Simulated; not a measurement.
# ZrN: how the functional changes the phonons

ZrN (space group Fm3̄m, No. 225). Each set was computed at the lattice constants that its functional gives at zero pressure. All runs share their settings: phonons by linear response on a 4 × 4 × 4 mesh of wavevectors (a plane-wave cutoff of 420 eV and 20 × 20 × 20 k-points).

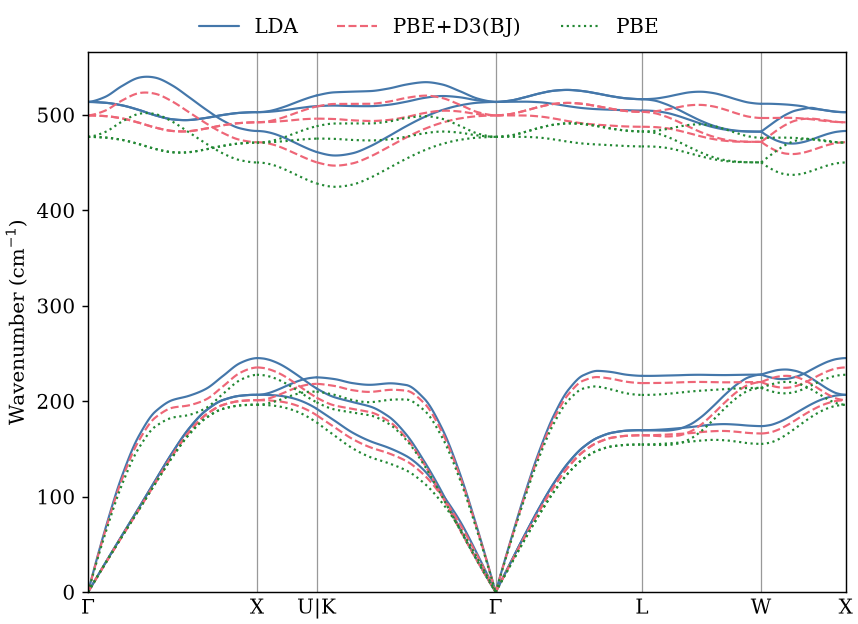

```
functional  lattice constants  highest frequency on the path
       LDA        a = 4.524 Å                       539 cm⁻¹
PBE+D3(BJ)        a = 4.559 Å                       523 cm⁻¹
       PBE        a = 4.595 Å                       501 cm⁻¹
```

The larger the cell, the lower the top of the spectrum: from LDA to PBE the volume grows by 4.7 % and the highest frequency falls by 7.0 %. At X the lowest branch lies at 207 cm⁻¹ (LDA), 201 cm⁻¹ (PBE+D3(BJ)) and 196 cm⁻¹ (PBE).

Measured cost of the runs behind these results (DFPT phonons, ZrN, 2 atoms, k-mesh 20×20×20, cutoff 420 eV, q-mesh 4×4×4), on shared hosts:

| level | hardware | wall time |
| --- | --- | --- |
| LDA | 4 threads of Intel Xeon at 2.70GHz | 13 min |
| PBE+D3(BJ) | 4 threads of Arm Neoverse N1 | 20 min |
| PBE | 4 threads of Arm Neoverse V2 | 10 min |
